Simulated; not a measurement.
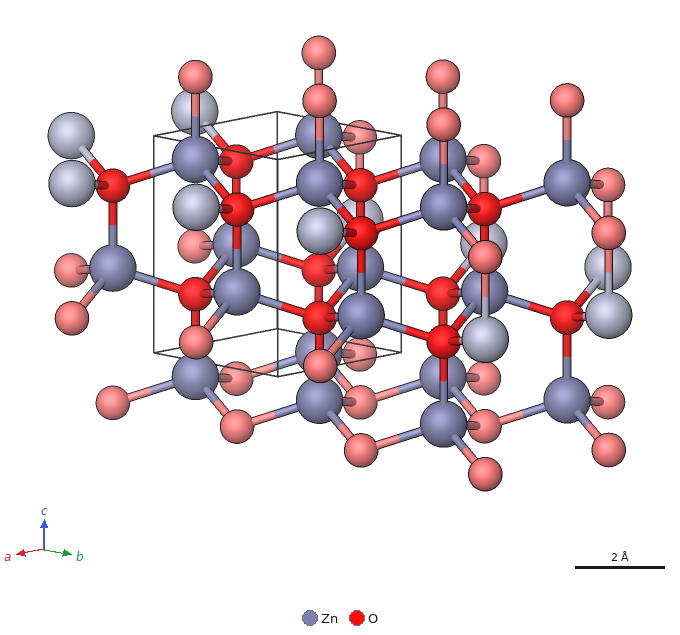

Fig. 1: The structure (ball-and-stick view of the cell of the calculation, repeated 2 × 3 × 1, seen at an oblique angle; neighbours outside the cell are drawn fainter). An atom can appear more than once, as a periodic image.

Single-point calculation of ZnO

System: ZnO (P6₃mc, 4 atoms in the cell).
Method: DFT, PBE, paw_fr, spin-orbit coupling.

The structure derives from an entry of the Crystallography Open Database.

### The input
```yaml
crystal:
  lattice:
    - [3.241981186078, -2.880163124134e-11, 4.159179604002e-33]
    - [-1.620990593014, 2.807638065749, -3.699846464509e-33]
    - [6.660782705395e-33, -2.996199832877e-33, 5.227640139316]
  atoms:
    - { symbol: Zn, position: [0.3333333333333, 0.6666666666667, 0.001448916807145] }
    - { symbol: Zn, position: [0.6666666666667, 0.3333333333333, 0.5014489168071] }
    - { symbol: O, position: [0.3333333333333, 0.6666666666667, 0.3806510831929] }
    - { symbol: O, position: [0.6666666666667, 0.3333333333333, 0.8806510831929] }
basis:
  ecutwfc: 420
  ecutrho_ratio: 4
kpoints:
  mp_grid: { grid: [8, 8, 6] }
hamiltonian:
  xc: pbe
  pseudopotentials: { kind: paw_fr }
scf:
  occupations: { method: gaussian, width: 0.05 }
output:
  forces: true
  stress: true
magnetization:
  noncollinear: true
  spin_orbit: true
```

Hardware: 4 threads of Arm Neoverse V2, 24 GiB of memory available, shared host.

Launched with:
```bash
dft run input.yaml --threads 4 --pin off --max-ram 8192MiB --backend cpu --events-out ev --progress --plain --runs-dir out
```

### Output
```
Engine: dft, aarch64-unknown-linux-gnu
Pseudopotentials: kind: paw_fr
Pseudopotential: Zn, paw_fr, valence charge 12, recommended cutoff 420 eV (normal), Zn.paw#standard-fr
Pseudopotential: O, paw_fr, valence charge 6, recommended cutoff 420 eV (normal), O.paw#standard-fr
Functional definition: PBE
  parameter kappa = 0.804
  parameter beta = 0.06672455060314922
  exchange = pbe_x(kappa = kappa, mu = beta*pi^2/3)
  correlation = pbe_c(beta = beta)
non-collinear run that drives no moment, with spin-orbit: no starting moment large enough to seed its density (crystal.atoms[].spin), no starting occupations that ask for one, no magnetisation constraint and no magnetic field, so the semilocal B_xc is pinned to zero
Crystal: 4 atoms, lattice volume = 47.584 Å³
Basis set: ecut = 420 eV, 941 PW (Γ), exchange–correlation on 48×48×72 points (8 copies of the dense FFT grid, shifted against one another)
Bands: 44, of which v1, the nominal top of the filled ones, is band 36 counted from 1 (35 counted from 0)
Symmetry: 12 space group operations + 12 with time reversal
Magnetic group: BNS 186.204 (UNI 1434), of the structure as read, at distance tolerance 3.6e-5 Å
k-points: 40 of 384 (time reversal used)
Projection manifold: j_resolved (fully-relativistic pseudo-atomic orbitals)
Non-local potential: Zn, projectors of the file, l = 0: 2, l = 1: 4, l = 2: 6, l = 3: 2
Non-local potential: O, projectors of the file, l = 0: 2, l = 1: 4, l = 2: 2
PAW form: soft (Blöchl's): semilocal exchange-correlation on the pseudo side does not see the compensation charge
PAW one-centre angular grid: Zn, 590 points (default); XC on 64 Gauss nodes
PAW one-centre angular grid: O, 110 points (default); XC on 64 Gauss nodes
Initial density: superposition of atomic densities (chi_scale 0.1, normalization cell, long waves kept (reshape's long-wave potential 0.00 eV rms))
Initial wavefunctions: pseudopotential atomic-orbital guess
Functional: x = pbe(κ = 0.804, μ = 0.2195149727645171), c = pbe(β = 0.06672455060314922)
SCF iter   1: F=—  HF=-7774.730264 eV  |F-HF|=—  |Δ(HF+E_count)|=         —  Δρ=1.01e-1  dr2=2.63e0  dr2_m=0.00e0 (ungated)  ethr=3.10e-3  |M|=0.00e0 ∫|m|=0.00e0 μB  |m|>n=0.0e0 m-floor=0.0e0 τ_xc=0.0e0  β_m=0.30  ⟨swp⟩=8.7  Hψ=9611  notcnv=0  defer=4
preconditioner: auto → Resta (q_TF=auto, 2.604 Å⁻¹)  ε∞=6.4  [insulator: Δε(μ)=1.314 eV  Ē_g=13.943 eV  σ=0.050 eV  W_gap=1.00  n_scr=22 (ndim 8)  ℏωp=32.3 eV  f_vac=0.000  D(μ)=0.00/eV (n_scr^D=0)  ε∞_Penn≈6.4]
spin=Noncollinear: Resta preconditioning applied to the charge; magnetization (m_x, m_y, m_z) channels mix plain (no charge-response kernel on spin).
SCF iter   2: F=—  HF=-7774.073286 eV  |F-HF|=—  |Δ(HF+E_count)|=   6.57e-1  Δρ=5.39e-2  dr2=8.41e-1  dr2_m=0.00e0 (ungated)  ethr=3.10e-3  |M|=0.00e0 ∫|m|=0.00e0 μB  |m|>n=0.0e0 m-floor=0.0e0 τ_xc=0.0e0  β_m=0.43  ⟨swp⟩=2.0  Hψ=3544  notcnv=0  defer=136
SCF iter   3: F=—  HF=-7773.828009 eV  |F-HF|=—  |Δ(HF+E_count)|=   2.45e-1  Δρ=2.02e-2  dr2=1.49e-1  dr2_m=0.00e0 (ungated)  ethr=2.33e-3  |M|=0.00e0 ∫|m|=0.00e0 μB  |m|>n=0.0e0 m-floor=0.0e0 τ_xc=0.0e0  β_m=0.54  ⟨swp⟩=2.0  Hψ=2370  notcnv=0  defer=136
SCF iter   4: F=—  HF=-7773.791752 eV  |F-HF|=—  |Δ(HF+E_count)|=   3.63e-2  Δρ=5.44e-3  dr2=1.09e-2  dr2_m=0.00e0 (ungated)  ethr=4.14e-4  |M|=0.00e0 ∫|m|=0.00e0 μB  |m|>n=0.0e0 m-floor=0.0e0 τ_xc=0.0e0  β_m=0.77  ⟨swp⟩=2.0  Hψ=3068  notcnv=0  defer=136
SCF iter   5: F=—  HF=-7773.803376 eV  |F-HF|=—  |Δ(HF+E_count)|=   1.16e-2  Δρ=3.66e-3  dr2=3.68e-3  dr2_m=0.00e0 (ungated)  ethr=3.03e-5  |M|=0.00e0 ∫|m|=0.00e0 μB  |m|>n=0.0e0 m-floor=0.0e0 τ_xc=0.0e0  β_m=0.67  ⟨swp⟩=2.0  Hψ=3600  notcnv=0  defer=136
SCF iter   6: F=—  HF=-7773.803073 eV  |F-HF|=—  |Δ(HF+E_count)|=   3.03e-4  Δρ=6.25e-4  dr2=1.58e-4  dr2_m=0.00e0 (ungated)  ethr=1.02e-5  |M|=0.00e0 ∫|m|=0.00e0 μB  |m|>n=0.0e0 m-floor=0.0e0 τ_xc=0.0e0  β_m=0.84  ⟨swp⟩=2.1  Hψ=3102  notcnv=0  defer=136
SCF iter   7: F=—  HF=-7773.803401 eV  |F-HF|=—  |Δ(HF+E_count)|=   3.28e-4  Δρ=2.13e-4  dr2=2.42e-5  dr2_m=0.00e0 (ungated)  ethr=4.39e-7  |M|=0.00e0 ∫|m|=0.00e0 μB  |m|>n=0.0e0 m-floor=0.0e0 τ_xc=0.0e0  β_m=0.92  ⟨swp⟩=2.0  Hψ=2810  notcnv=0  defer=136
SCF iter   8: F=—  HF=-7773.803458 eV  |F-HF|=—  |Δ(HF+E_count)|=   5.70e-5  Δρ=4.43e-5  dr2=8.87e-7  dr2_m=0.00e0 (ungated)  ethr=6.73e-8  |M|=0.00e0 ∫|m|=0.00e0 μB  |m|>n=0.0e0 m-floor=0.0e0 τ_xc=0.0e0  β_m=0.96  ⟨swp⟩=2.0  Hψ=2985  notcnv=0  defer=136
SCF iter   9: F=-7773.803459 eV  HF=-7773.803459 eV  |F-HF|=4.27e-8  |Δ(HF+E_count)|=   1.82e-6  Δρ=9.72e-6  dr2=4.25e-8  dr2_m=0.00e0 (ungated)  ethr=2.78e-10  |M|=0.00e0 ∫|m|=0.00e0 μB  |m|>n=0.0e0 m-floor=0.0e0 τ_xc=0.0e0  ⟨swp⟩=2.8  Hψ=6894  notcnv=0
SCF 1 converged in 9 iterations: F = -7773.803459 eV  dr2 = 4.25e-8
  greatest PAW one-centre occupation: 0.987 electrons in one spin orbital (limit 2), on the Zn atom at site 0 (counted from 0), in its partial waves of l = 2
```

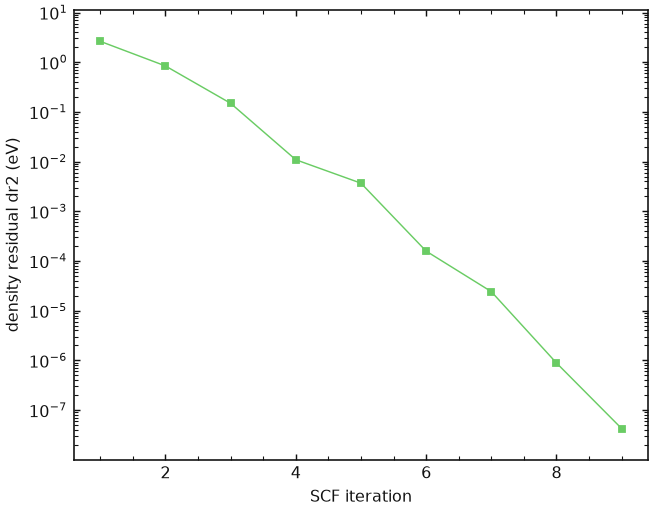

Fig. 2: Convergence of the self-consistent field: density residual dr2 against the SCF iteration. The residual falls at every step.

```
SCF converged after 9 iterations
Magnetization: |M| = 0.0000 μB,  M = (+0.0000, +0.0000, +0.0000) μB
Absolute magnetization: 0.0000 μB (∫|m|)
  site 0: m = (+0.0000, +0.0000, +0.0000) μB, |m| = 0.0000 μB  (R = 0.81 Å)
  site 1: m = (+0.0000, +0.0000, +0.0000) μB, |m| = 0.0000 μB  (R = 0.81 Å)
  site 2: m = (+0.0000, +0.0000, +0.0000) μB, |m| = 0.0000 μB  (R = 0.81 Å)
  site 3: m = (+0.0000, +0.0000, +0.0000) μB, |m| = 0.0000 μB  (R = 0.81 Å)
Free energy (F): -7773.803459 eV
Harris-Foulkes:  -7773.803459 eV  (|F-HF|=4.27e-8)
Internal energy: -7773.803459 eV  (E = F + TS)
E sigma→0 (E₀):  -7773.803459 eV
Fermi energy:    7.640879 eV
--- Per-component energies (eV) ---
  E_band       = 65.723085
  E_kinetic    = 612.017756
  E_local      = -4002.349958  (includes V_loc(G=0)·N_el)
  E_nonlocal   = 1335.502605
  E_hartree    = 1645.063511
  E_xc         = -420.073363
  E_vxc        = -290.010981  (∫ρ·V_xc dr)
  E_paw        = -3980.891388  (= ΣΔE_a)
  E_vpaw       = -879.573091  (= ΣTr[D̂ρ^β])
  E_aug_tail   = 0.004215  (compensation charges beyond the density's cutoff)
  E_ewald      = -2963.076837
  E_smearing   = -0.000000  (= −TS)
  E_closure    = -0.000000  (closes the sum)
  Σ components = -7773.803459   (vs F -7773.803459, Δ=0.00e0)
--- Forces (eV/Å), atoms counted from 1 ---
  atom   1  Zn    -0.00000000    -0.00000000    -0.00319128
  atom   2  Zn     0.00000000     0.00000000    -0.00319128
  atom   3  O      0.00000000     0.00000000     0.00317002
  atom   4  O     -0.00000000    -0.00000000     0.00317002
  max |Σ_I F_I| component: 4.25e-5 eV/Å
--- Stress (GPa, compression-positive) ---
        4.894824       0.000000      -0.000000
        0.000000       4.894824       0.000000
       -0.000000       0.000000       5.025893
  P = ⅓ Tr σ = 4.9385 GPa (49.385 kbar)
```

### Summary

```json
{"quantity": "outcome", "value": "converged"}
{"quantity": "space group (tolerance 0.01 Å)", "value": "P6₃mc (186)"}
{"quantity": "electrons treated", "value": "36"}
{"quantity": "free energy", "value": "−7773.8035 eV"}
{"quantity": "Fermi energy", "value": "7.641 eV"}
{"quantity": "net moment of the cell", "value": "0.00 μB"}
{"quantity": "integrated absolute moment", "value": "0.00 μB"}
{"quantity": "pressure", "value": "4.94 GPa"}
{"quantity": "largest force (length of the vector)", "value": "0.003 eV/Å"}
{"quantity": "wall time", "value": "5.3 s (CPU time 20 s)"}
{"quantity": "peak memory", "value": "0.57 GiB"}
```

### Remarks

Settings chosen away from the usual ones: hamiltonian.pseudopotentials = {"kind": "paw_fr"}, magnetization = {"noncollinear": true, "spin_orbit": true}.
